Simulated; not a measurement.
**HfIN (layers cut from the bulk crystal): the gap up the ladder of methods**

Aim: the gap of HfIN (layers cut from the bulk crystal) at several levels of theory on one structure, with the time that each takes.

Calculated with an electronic-structure code; density functionals, hybrids and G0W0, plane waves, PAW.

## Step 1: Set-up

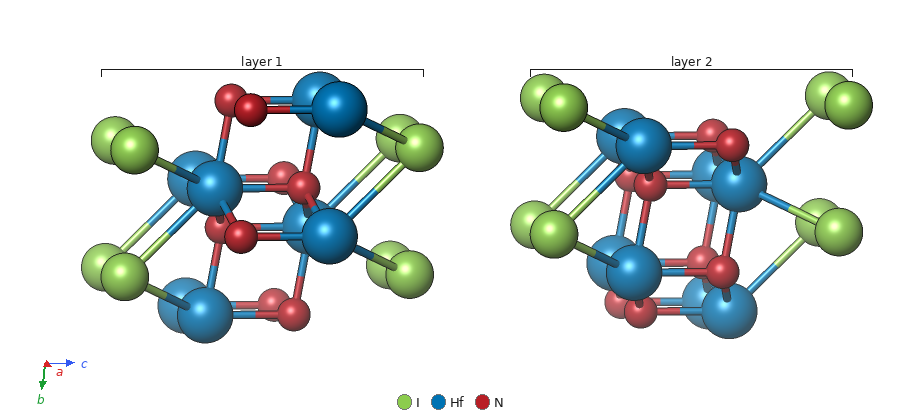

The starting structure, seen from the side, with the c axis across the page (iodine green, hafnium blue, nitrogen red). 2×2×1 cells are drawn. Bonds to atoms that aren't drawn are left out.

The cell holds 12 atoms: 4 I, 4 Hf and 4 N. Cell: a = 3.639 Å, b = 3.639 Å, c = 57.100 Å, α = 90.0°, β = 90.0°, γ = 120.0°. It derives from HfIN. Regions: layer 1, 6 atoms (2 I, 2 Hf and 2 N); layer 2, 6 atoms (2 I, 2 Hf and 2 N). Vacuum lies along c.

The structure was relaxed with PBEsol-D3(BJ). At the settings of the band run the largest force is still 0.11 eV/Å. The runs that relaxed it are not among those shown. Spin-orbit coupling is left out unless a step names it. The Coulomb interaction is cut off across the vacuum.

## Step 2: PBEsol on the 6×6×1 mesh

Levels along a band path, at the cheap level, show where the edges lie and whether the meshes to come will hold them.

This step: DFT, PBEsol, plane waves, PAW; PAW set soft_1.

Input file input.yaml:

```yaml
crystal:
  lattice:
    - [3.6386753935, 0.0, 0.0]
    - [-1.8193376967, 3.1511853269, 0.0]
    - [0.0, 0.0, 57.1]
  atoms:
    - { symbol: I, position: [0.6069530733, 0.3930469267, 0.3513734926] }
    - { symbol: Hf, position: [0.27361974, 0.72638026, 0.3894079724] }
    - { symbol: "N", position: [0.9402864067, 0.0597135933, 0.3963439252] }
    - { symbol: "N", position: [0.27361974, 0.72638026, 0.4267666621] }
    - { symbol: Hf, position: [0.9402864067, 0.0597135933, 0.433697563] }
    - { symbol: I, position: [0.6069530733, 0.3930469267, 0.4716045583] }
    - { symbol: I, position: [0.9402864067, 0.0597135933, 0.5283954417] }
    - { symbol: Hf, position: [0.6069530733, 0.3930469267, 0.566302437] }
    - { symbol: "N", position: [0.27361974, 0.72638026, 0.5732333379] }
    - { symbol: "N", position: [0.6069530733, 0.3930469267, 0.6036560748] }
    - { symbol: Hf, position: [0.27361974, 0.72638026, 0.6105920276] }
    - { symbol: I, position: [0.9402864067, 0.0597135933, 0.6486265074] }
  periodic: [true, true, false]
kpoints:
  mp_grid: { grid: [6, 6, 1] }
  band_path:
    path:
      - [0, 0, 0]
      - [0.5, 0, 0]
      - [0.3333333333333, 0.3333333333333, 0]
      - [0, 0, 0]
    npoints: 10
hamiltonian:
  xc: pbesol
  pseudopotentials: { kind: paw, paw: { folder: soft_1 }, xc_functional: pbe }
scf:
  occupations: { method: fermi_dirac, width: 0.02 }
  n_extra_bands: 8
output:
  eigenvalues: true
  forces: true
  stress: true
  write_density: true
  write_potential: true
  elf: true
  volumetric_format: npy
```

On the command line:

```console
dft run input.yaml --threads 2 --pin off --max-ram 92160MiB --backend cuda --events-out ev --progress --plain --runs-dir out --devices 1 --max-vram 13GiB
```

Numbers of over 12 decimals in the logs are rounded to 6 here.

The log of the run:

```text
scf.n_extra_bands = 8 over 96 filled bands (N_el = 192.0): the run solves 104 bands
GPUs: using 1 of 1 available (devices: 1).
Engine: dft, x86_64-unknown-linux-gnu
Pseudopotentials: kind: paw
Pseudopotential: I, paw, valence charge 17, recommended cutoff 420 eV (normal), soft_1/I.paw
Pseudopotential: Hf, paw, valence charge 26, recommended cutoff 420 eV (normal), soft_1/Hf.paw
Pseudopotential: N, paw, valence charge 5, recommended cutoff 420 eV (normal), soft_1/N.paw
Functional definition: PBEsol
  exchange = pbesol_x
  correlation = pbesol_c
device memory: the entry about to start is reckoned to put 5.3 GiB on a device that reports 43.7 GiB free (of which the cap on the GPU budget leaves the run 13.0 GiB)
GPU FFT provider: cuFFT
GPU libraries: cuBLAS 13.8.2, cuFFT 12.4.0, cuSOLVER 12.3.4
Crystal: 12 atoms, lattice volume = 654.717 Å³
Basis set: ecut = 420 eV, 12599 PW (Γ), exchange–correlation on 50×50×768 points (8 copies of the dense FFT grid, shifted against one another)
Bands: 104, of which v1, the nominal top of the filled ones, is band 96 counted from 1 (95 counted from 0)
Symmetry: 12 space group operations
Space group: P-3m1 (ITA 164), of the structure as read, at distance tolerance 8.7e-5 Å
k-points: 7 of 36
Non-local potential: I, projectors of the file, l = 0: 2, l = 1: 2, l = 2: 2, l = 3: 1
Non-local potential: Hf, projectors of the file, l = 0: 3, l = 1: 2, l = 2: 2, l = 3: 3
Non-local potential: N, projectors of the file, l = 0: 2, l = 1: 2, l = 2: 1
PAW form: soft (Blöchl's): semilocal exchange-correlation on the pseudo side does not see the compensation charge
PAW frozen core: I, regenerated for the run's functional, and the local potential with it (the file was generated under x = pbe(κ = 0.804, μ = 0.219515), c = pbe(β = 0.066725))
PAW frozen core: Hf, regenerated for the run's functional, and the local potential with it (the file was generated under x = pbe(κ = 0.804, μ = 0.219515), c = pbe(β = 0.066725))
PAW frozen core: N, regenerated for the run's functional, and the local potential with it (the file was generated under x = pbe(κ = 0.804, μ = 0.219515), c = pbe(β = 0.066725))
PAW one-centre angular grid: I, 590 points (default); XC on 64 Gauss nodes
PAW one-centre angular grid: Hf, 590 points (default); XC on 64 Gauss nodes
PAW one-centre angular grid: N, 110 points (default); XC on 64 Gauss nodes
Initial density: superposition of atomic densities (neutral atoms: chi_scale 0, normalization atom)
Initial wavefunctions: pseudopotential atomic-orbital guess
GPU buffer pool allocated for 240000 grid points (all kernels)
GPU transforms: local potential and band sums: pruned to the plane-wave sphere, on 25×25×384
Functional: x = pbesol(κ = 0.804, μ = 0.123457), c = pbesol(β = 0.046)
SCF iter   1: F=—  HF=-93669.642073 eV  |F-HF|=—  |Δ(HF+E_count)|=         —  Δρ=7.24e-2  dr2=5.77e1  ethr=3.10e-3  ⟨swp⟩=10.4  Hψ=4187  notcnv=0
preconditioner: auto → LDOS  [insulator: Δε(μ)=0.075 eV  Ē_g=11.421 eV  σ=0.020 eV  W_gap=0.74  n_scr=142 (ndim 8)  ℏωp=15.9 eV  f_vac=0.641  D(μ)=1.37/eV (n_scr^D=10)  ε∞_Penn≈2.9  β→1.0]
SCF iter   2: F=—  HF=-93685.602297 eV  |F-HF|=—  |Δ(HF+E_count)|=    1.60e1  Δρ=1.28e-1  dr2=1.52e2  ethr=3.10e-3  ⟨swp⟩=8.6  Hψ=2531  notcnv=0  defer=21  recentre
SCF iter   3: F=—  HF=-93656.761891 eV  |F-HF|=—  |Δ(HF+E_count)|=    2.88e1  Δρ=1.38e-2  dr2=2.07e0  ethr=3.10e-3  ⟨swp⟩=5.4  Hψ=2255  notcnv=0  defer=11
SCF iter   4: F=—  HF=-93656.462291 eV  |F-HF|=—  |Δ(HF+E_count)|=   3.00e-1  Δρ=5.65e-3  dr2=1.37e0  ethr=1.08e-3  ⟨swp⟩=4.1  Hψ=1537  notcnv=0  defer=18
SCF iter   5: F=—  HF=-93656.284832 eV  |F-HF|=—  |Δ(HF+E_count)|=   1.77e-1  Δρ=2.55e-3  dr2=2.61e-1  ethr=7.12e-4  ⟨swp⟩=4.7  Hψ=1439  notcnv=0  defer=16
SCF iter   6: F=—  HF=-93656.257718 eV  |F-HF|=—  |Δ(HF+E_count)|=   2.71e-2  Δρ=1.21e-3  dr2=8.15e-2  ethr=1.36e-4  ⟨swp⟩=4.3  Hψ=1289  notcnv=0  defer=16
SCF iter   7: F=—  HF=-93656.251126 eV  |F-HF|=—  |Δ(HF+E_count)|=   6.59e-3  Δρ=9.54e-4  dr2=1.46e-2  ethr=4.25e-5  ⟨swp⟩=6.4  Hψ=1259  notcnv=0  defer=16
SCF iter   8: F=—  HF=-93656.247936 eV  |F-HF|=—  |Δ(HF+E_count)|=   3.19e-3  Δρ=4.41e-4  dr2=8.15e-4  ethr=7.61e-6  ⟨swp⟩=4.1  Hψ=1379  notcnv=0  defer=15
SCF iter   9: F=—  HF=-93656.248319 eV  |F-HF|=—  |Δ(HF+E_count)|=   3.83e-4  Δρ=2.89e-4  dr2=7.96e-4  ethr=4.24e-7  ⟨swp⟩=3.4  Hψ=1803  notcnv=0  defer=15
SCF iter  10: F=—  HF=-93656.248632 eV  |F-HF|=—  |Δ(HF+E_count)|=   3.13e-4  Δρ=1.23e-4  dr2=1.82e-4  ethr=4.14e-7  ⟨swp⟩=2.9  Hψ=1327  notcnv=0  defer=15
SCF iter  11: F=—  HF=-93656.247972 eV  |F-HF|=—  |Δ(HF+E_count)|=   6.60e-4  Δρ=5.19e-5  dr2=1.75e-5  ethr=9.47e-8  ⟨swp⟩=3.7  Hψ=1697  notcnv=0  defer=15
SCF iter  12: F=—  HF=-93656.249172 eV  |F-HF|=—  |Δ(HF+E_count)|=   1.20e-3  Δρ=2.61e-5  dr2=3.46e-6  ethr=9.13e-9  ⟨swp⟩=3.0  Hψ=1746  notcnv=0  defer=15
SCF iter  13: F=—  HF=-93656.249174 eV  |F-HF|=—  |Δ(HF+E_count)|=   1.45e-6  Δρ=1.03e-5  dr2=7.72e-7  ethr=1.80e-9  ⟨swp⟩=3.1  Hψ=1371  notcnv=0  defer=15
SCF iter  14: F=—  HF=-93656.249174 eV  |F-HF|=—  |Δ(HF+E_count)|=   2.51e-7  Δρ=3.38e-6  dr2=1.44e-7  ethr=4.02e-10  ⟨swp⟩=3.4  Hψ=1585  notcnv=0  defer=15
SCF iter  15: F=-93656.249174 eV  HF=-93656.249174 eV  |F-HF|=1.54e-8  |Δ(HF+E_count)|=   2.04e-8  Δρ=1.45e-6  dr2=3.76e-8  ethr=5.21e-11  ⟨swp⟩=29.1  Hψ=9772  notcnv=0
SCF 1 converged in 15 iterations: F = -93656.249174 eV  dr2 = 3.76e-8
[...]
device memory: the entry about to start is reckoned to put 3.9 GiB on a device that reports 54.5 GiB free (of which the cap on the GPU budget leaves the run 13.0 GiB)
NSCF: frozen V_eff on 31 k-points
WARN: The output density's exchange-correlation potential varies sharply where the density is thin. Do not read a vacuum level from v_tot or v_xc, or from such a field of the output density. On a cell that repeats whose density bears no net charge and no dipole along the vacuum's axis use v_es (v_loc + v_h of the components); under efield.dipole_correction with no amplitude use v_es + v_field, which holds any externa [...]
SCF converged after 15 iterations
Free energy (F): -93656.249174 eV
Harris-Foulkes:  -93656.249174 eV  (|F-HF|=1.54e-8)
Internal energy: -93656.249174 eV  (E = F + TS)
E sigma→0 (E₀):  -93656.249174 eV
Fermi energy:    -4.469139 eV
--- Per-component energies (eV) ---
  E_band       = -5006.513845
  E_kinetic    = 2788.834159
  E_local      = -2332403.290043  (includes V_loc(G=0)·N_el)
  E_nonlocal   = 886.782782
  E_hartree    = 1163571.179247
  E_xc         = -1726.732191
  E_vxc        = -1767.579090  (∫ρ·V_xc dr)
  E_paw        = -49618.738772  (= ΣΔE_a)
  E_vpaw       = -1653.746008  (= ΣTr[D̂ρ^β])
  E_aug_tail   = -0.006443  (compensation charges beyond the density's cutoff)
  E_ewald      = 1122838.956923
  E_core_change = 6.765163  (= ΣΔE_core)
  E_smearing   = -0.000000  (= −TS)
  E_closure    = -0.000000  (closes the sum)
  Σ components = -93656.249174   (vs F -93656.249174, Δ=0.00e0)
--- Forces (eV/Å), atoms counted from 1 ---
  atom   1  I     -0.00000000    -0.00000000    -0.11391858
  atom   2  Hf    -0.00000000     0.00000000    -0.06346504
  atom   3  N      0.00000000    -0.00000000    -0.01451123
  atom   4  N     -0.00000000     0.00000000     0.00391900
  atom   5  Hf     0.00000000    -0.00000000    -0.01357164
  atom   6  I      0.00000000    -0.00000000     0.00541718
  atom   7  I     -0.00000000     0.00000000    -0.00541718
  atom   8  Hf    -0.00000000     0.00000000     0.01357164
  atom   9  N      0.00000000    -0.00000000    -0.00391900
  atom  10  N     -0.00000000     0.00000000     0.01451123
  atom  11  Hf     0.00000000    -0.00000000     0.06346504
  atom  12  I      0.00000000     0.00000000     0.11391858
  max |Σ_I F_I| component: 1.32e-16 eV/Å
--- 2D stress c σ (N/m, compression-positive) ---
        5.213037      -0.000000       0.000000
       -0.000000       5.213037       0.000000
        0.000000       0.000000       0.000000
  P = ½ c Tr σ = 5.2130 N/m
--- Band table (eV; the first three rows and the last of 7) ---
  k-point 0: bands = [... 92 lower, -4.9513, -4.9513, -4.8910, -4.8910, -2.8162, -2.7362, -2.7325, -2.7325, ... 4 higher]
  k-point 1: bands = [... 92 lower, -5.6051, -5.5753, -5.4213, -5.3183, -2.5960, -2.5184, -2.4538, -2.4214, ... 4 higher]
  k-point 2: bands = [... 92 lower, -6.3029, -6.1618, -6.1356, -6.0209, -2.2985, -2.2225, -2.1858, -2.1483, ... 4 higher]
  k-point 6: bands = [... 92 lower, -7.2491, -7.1359, -6.2060, -6.2060, -4.0343, -4.0343, -2.7232, -2.7232, ... 4 higher]
```

Elapsed: 13 s, on 1 × NVIDIA H100 80GB HBM3 (shared by 6 runs) with 2 threads of AMD EPYC 7R13 (Zen 3), shared host; peak memory 1.3 GiB.

This step gave:

```
filled bands                    : 96
gap                             : 0.8567 eV
valence top at                  : Γ
conduction bottom at            : K
least direct gap                : 2.075 eV
cell height                     : 57.10 Å
thickness between outer atoms   : 16.97 Å
ionisation potential (top face) : 4.891 eV
electron affinity (top face)    : 4.034 eV
```

The gap is indirect, with the least direct gap 1.22 eV higher.

## Step 3: PBEsol+SOC on the 6×6×1 mesh

Spin-orbit coupling can split or shift the edges; a non-collinear run measures by how much.

This step: DFT, PBEsol with spin-orbit coupling, plane waves, PAW; PAW set soft_1.

Edit input.yaml of step 2 so:

```diff
@@ -22,14 +22,13 @@
   band_path:
-    path:
-      - [0, 0, 0]
-      - [0.5, 0, 0]
-      - [0.3333333333333, 0.3333333333333, 0]
-      - [0, 0, 0]
-    npoints: 10
+    path: [[0.0, 0.0, 0.0], [0.5, 0.0, 0.0], [0.3333333333, 0.3333333333, 0.0]]
+    npoints: 1
 hamiltonian:
   xc: pbesol
-  pseudopotentials: { kind: paw, paw: { folder: soft_1 }, xc_functional: pbe }
+  pseudopotentials: { kind: paw_fr, paw: { folder: soft_1 }, xc_functional: pbe }
 scf:
   occupations: { method: fermi_dirac, width: 0.02 }
-  n_extra_bands: 8
+  n_extra_bands: 16
+magnetization:
+  noncollinear: true
+  spin_orbit: true
 output:
@@ -38,5 +37 @@
   stress: true
-  write_density: true
-  write_potential: true
-  elf: true
-  volumetric_format: npy
```

The log of the run:

```text
[...]
GPUs: using 1 of 1 available (devices: 1).
[...]
non-collinear run that drives no moment, with spin-orbit: no starting moment large enough to seed its density (crystal.atoms[].spin), no starting occupations that ask for one, no magnetisation constraint and no magnetic field, so the semilocal B_xc is pinned to zero
[...]
GPU FFT provider: cuFFT
GPU libraries: cuBLAS 13.8.2, cuFFT 12.4.0, cuSOLVER 12.3.4
Crystal: 12 atoms, lattice volume = 654.717 Å³
Basis set: ecut = 420 eV, 12599 PW (Γ), exchange–correlation on 50×50×768 points (8 copies of the dense FFT grid, shifted against one another)
Bands: 208, of which v1, the nominal top of the filled ones, is band 192 counted from 1 (191 counted from 0)
Symmetry: 12 space group operations + 12 with time reversal
[...]
k-points: 7 of 36
[...]
atom   8  Hf     0.00000000     0.00000000     0.04706722
  atom   9  N      0.00000000    -0.00000000    -0.00439279
  atom  10  N     -0.00000000     0.00000000     0.01417803
  atom  11  Hf     0.00000000    -0.00000000     0.02990908
  atom  12  I      0.00000000    -0.00000000     0.11935466
  max |Σ_I F_I| component: 3.70e-17 eV/Å
--- 2D stress c σ (N/m, compression-positive) ---
        4.892497      -0.000000       0.000000
       -0.000000       4.892497       0.000000
        0.000000       0.000000       0.000000
  P = ½ c Tr σ = 4.8925 N/m
--- Band table (eV; the first three rows and the last of 7) ---
  k-point 0: bands = [... 188 lower, -4.5318, -4.5318, -4.4641, -4.4641, -2.8694, -2.8694, -2.8321, -2.8321, ... 12 higher]
  k-point 1: bands = [... 188 lower, -5.2538, -5.2538, -5.1521, -5.1521, -2.5770, -2.5770, -2.5023, -2.5023, ... 12 higher]
  k-point 2: bands = [... 188 lower, -6.0043, -6.0043, -5.8270, -5.8270, -2.3078, -2.3078, -2.2631, -2.2631, ... 12 higher]
  k-point 6: bands = [... 188 lower, -6.1778, -6.1778, -6.1752, -6.1752, -4.0277, -4.0277, -4.0223, -4.0223, ... 12 higher]
[key lines of the parts left out:]
SCF converged after 13 iterations
Magnetization: |M| = 0.0000 μB,  M = (+0.0000, +0.0000, +0.0000) μB
Free energy (F): -93741.014303 eV
Fermi energy:    -4.258186 eV
```

The job ended after 20 s (1 × NVIDIA H100 80GB HBM3 (shared by 6 runs) with 2 threads; peak memory 1.5 GiB).

This step gave:

* gap: 0.4364 eV
* valence top at: Γ
* conduction bottom at: K
* least direct gap: 1.595 eV
* cell height: 57.10 Å
* thickness between outer atoms: 16.97 Å
* ionisation potential (top face): 4.464 eV
* electron affinity (top face): 4.028 eV

The gap stands −0.42 eV against PBEsol.

(Continued in part 2 of 2.)

[Paths, hosts, dates, memory and timing lines, banners, echoed tables and standing remarks are left out of the program output.]

[Logs are printed without paths, hosts, clocks, repeated set-up lines and the standing remarks that a program may print on its own settings, such as how far it seeks lower states.]

[Runs of the session that timed out or met a known fault of the program may be left out.]

[Cells called generated may have been cut or substituted from an entry of the Crystallography Open Database or the Materials Project.]

[Hosts, paths, dates, database ids (printed as entryN), source tags and the programs' standing remarks are cut or masked in the printed files.]
